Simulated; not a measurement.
# Band structure of Bi₂Te₃

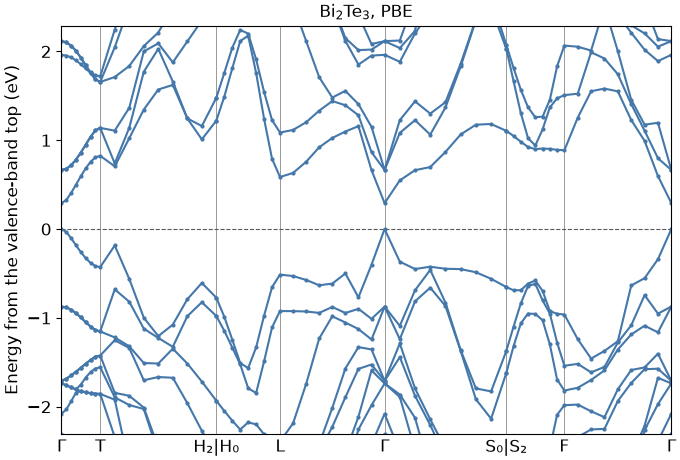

Tellurobismuthite (Bi₂Te₃) in the trigonal space group R3̄m, a = 4.386 Å and c = 30.497 Å. The bands below were calculated with the PBE functional (a plane-wave cutoff of 1120 eV and 9 × 9 × 9 k-points). Dots are the computed points. Zero is the top of the valence band.

Both band edges lie at Γ on this path. The smallest gap on the path, 0.29 eV, is a vertical one to within 0.01 eV. The run leaves out spin–orbit coupling, which for Bi and Te splits and shifts bands noticeably.

```
point  highest filled (eV)  lowest empty (eV)  difference (eV)
    Γ                 0.00               0.29             0.29
    T                −0.43               0.83             1.25
   H₂                −0.77               1.22             1.99
   H₀                −0.77               1.22             1.99
    L                −0.51               0.59             1.10
   S₀                −0.65               1.11             1.76
   S₂                −0.65               1.11             1.76
    F                −0.96               0.89             1.85
```

Measured cost of the runs behind these results (PBE, Bi2Te3, 5 atoms, k-mesh 9×9×9, cutoff 1120 eV), all on 4 threads of Arm Neoverse V2, shared host:

| run | dense mesh | wall time |
| --- | --- | --- |
| SCF | – | 63 s |
| SCF, dense-mesh levels and bands, from a saved state | 12×12×12 | 2.2 min |
